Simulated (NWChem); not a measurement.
# N2O (nitrous oxide): PBE0/LANL2DZ

Aim: the vertical ionisation energy of N2O (nitrous oxide) at PBE0/LANL2DZ, from 2 runs. 

Program for the calculation: NWChem 7.3.0.

3 further runs of the same task are left out: 3 set aside as unsound or not needed.

**Experimental background.**

NIST CCCBDB quotes, for the gas: dipole moment 0.17 D.

How close the calculation comes is told below.

## 1. The system as given

The species is N2O (3 atoms), meant as a singlet with charge 0. SMILES: `N#[N+][O-]`. The coordinates come from a PBE0-D4/def2-TZVP relaxation.

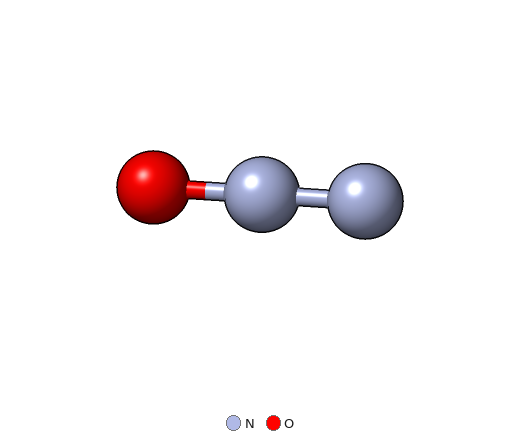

The structure, seen from a chosen angle (nitrogen light blue, oxygen red).

## 2. The energy at PBE0/LANL2DZ

n2o.nw

```
start n2o
memory stack 880 mb heap 220 mb global 1100 mb

geometry units angstrom noautosym nocenter noautoz
  N    -0.511700    1.001300   -0.167900
  N    -0.008400    0.016500   -0.002800
  O     0.520100   -1.017800    0.170700
end

basis spherical bse
  N library LANL2DZ
  O library LANL2DZ
end

dft
  xc pbe0
  grid fine
  convergence energy 1e-08
  iterations 100
  mulliken
  noprint "final vectors analysis"
end

task dft
```

The run is started by

```
$ nwchem n2o.nw > n2o.out
```

What it wrote:

```text
[...]
          Wavefunction type:  closed shell.
          No. of atoms     :     3
          No. of electrons :    22
[...]
          Charge           :     0
          Spin multiplicity:     1
[...]
          AO basis - number of functions:    27
[...]
              XC Information
              --------------
                         PBE0 Method XC Functional
                     Hartree-Fock (Exact) Exchange  0.250
          PerdewBurkeErnzerhof Exchange Functional  0.750
            Perdew 1991 LDA Correlation Functional  1.000 local
           PerdewBurkeErnz. Correlation Functional  1.000 non-local
[...]
 d= 0,ls=0.0,diis     1   -184.2687803213 -2.46D+02  5.52D-02  1.17D+00     0.2
[...]
 d= 0,ls=0.0,diis    10   -184.4040142122 -1.11D-09  3.36D-07  2.30D-10     1.1
         Total DFT energy =     -184.404014212192
      One electron energy =     -371.478495034638
           Coulomb energy =      147.822907195400
    Exchange-Corr. energy =      -22.096292546507
 Nuclear repulsion energy =       61.347866173554
[...]
      Total Density - Mulliken Population Analysis
     ---------------------------------------------
    Atom       Charge   Shell Charges
 -----------   ------   -------------------------------------------------------
    1 N    7     7.00   2.00  0.93  0.88  2.70  0.50
    2 N    7     6.83   2.00  0.92  0.31  3.05  0.55
    3 O    8     8.17   2.00  0.99  0.87  3.34  0.98
[...]
```

It took 1.7 s on 1 thread of Intel Xeon Platinum 8488C (Sapphire Rapids), shared host; peak memory 0.11 GiB.

## 3. The doublet cation at the same level

n2o.nw

```
echo
start n2o
memory total 2200 mb
charge 1
geometry noautosym nocenter noautoz
   N     -0.511700     1.001300    -0.167900
   N     -0.008400     0.016500    -0.002800
   O      0.520100    -1.017800     0.170700
end
basis spherical bse
   N library LANL2DZ
   O library LANL2DZ
end
dft
   xc pbe0
   mult 2
   grid fine
   convergence energy 1e-08
   maxiter 100
   mulliken
   print low
end
task dft energy
```

The run is started by

```
$ nwchem n2o.nw > n2o.out
```

What it wrote:

```text
[...]
 d= 0,ls=0.0,diis     1   -183.8472981249 -2.45D+02  2.85D-02  1.67D-01     0.2
[...]
 d= 0,ls=0.0,diis    13   -183.9320882388 -4.17D-09  1.28D-06  2.97D-11     2.1
[...]
         Total DFT energy =     -183.932088238832
      One electron energy =     -363.158946645791
           Coulomb energy =      139.584331240711
    Exchange-Corr. energy =      -21.705339007306
 Nuclear repulsion energy =       61.347866173554
[...]
      Total Density - Mulliken Population Analysis
     ---------------------------------------------
    Atom       Charge   Shell Charges
 -----------   ------   -------------------------------------------------------
    1 N    7     6.59   2.00  1.02  0.88  2.49  0.21
    2 N    7     6.67   2.00  0.92  0.28  3.07  0.40
    3 O    8     7.74   2.00  1.04  0.89  3.17  0.63
[...]
      <S2> =      0.7717 (Exact =     0.7500)
[...]
```

Wall time 2.6 s (1 thread of Intel Xeon Platinum 8488C (Sapphire Rapids), shared host); peak memory 0.11 GiB.

## 4. Outcome

At PBE0/LANL2DZ:

| quantity | value |
| --- | --- |
| singlet N2O: total energy | -184.40401 Eh |
| singlet N2O: dipole moment | 0.21 D |
| doublet cation: total energy | -183.93209 Eh |
| doublet cation: ⟨S²⟩ | 0.772 |
| vertical ionisation energy (to the doublet cation) | 12.842 eV |

The vertical ionisation energy comes to 12.84 eV (296 kcal/mol). Mulliken charges (singlet N2O) run from -0.17 on O3 to +0.17 on N2. At PBE0/LANL2DZ: The measured dipole moment is 0.17 D (NIST CCCBDB); the computed value is 0.04 D (24 %) too high. Mulliken charges (doublet cation) run from +0.26 on O3 to +0.41 on N1.
